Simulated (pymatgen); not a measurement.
# Ca₃Cu₂Br₂O₄ seen with X-rays and with neutrons

Ca₃Cu₂Br₂O₄, tetragonal, space group I4/mmm (No. 139), a = 3.880 Å and c = 23.918 Å (computed by DFT). The two patterns below are simulations from the same structure, for Cu Kα₁ radiation (1.5406 Å) and neutrons of 1.909 Å (without magnetic scattering). The axis d doesn’t depend on the wavelength, so lines of the same planes stand at the same place.

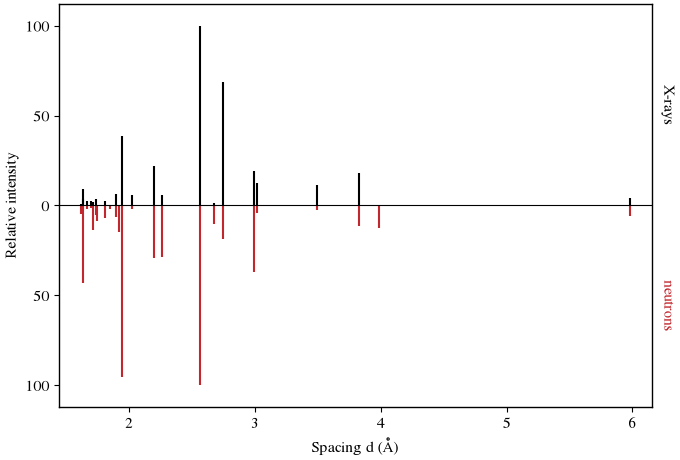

(107), at d = 2.564 Å, is the strongest line with both in the range shown. (200) goes from 39 % with X-rays to 96 % with neutrons. (110) goes from 69 % with X-rays to 19 % with neutrons. X-rays scatter from electrons, so Br with 35 of them outweighs O with 8, and the atoms' scattering falls off towards small d. Neutrons scatter from nuclei, without such a fall-off, and with scattering lengths that have nothing to do with the number of electrons: 6.8 fm for Br, 7.7 fm for Cu, 4.7 fm for Ca and 5.8 fm for O. The X-ray pattern was computed with B factors of 1.3 to 2.2 Å², the neutron pattern with B factors of 0.9 to 1.8 Å². Both patterns are scaled to their strongest line in the range shown; lines under about 0.5 % are missing. Whether Ca₃Cu₂Br₂O₄ takes this structure at room conditions isn't tested here.

What the underlying runs cost (pymatgen, Ca3Cu2Br2O4), all on 1 thread of Arm Neoverse V1, shared host:

| run | wall time |
| --- | --- |
| X-ray powder pattern | 1.5 s |
| neutron powder pattern | 1.4 s |
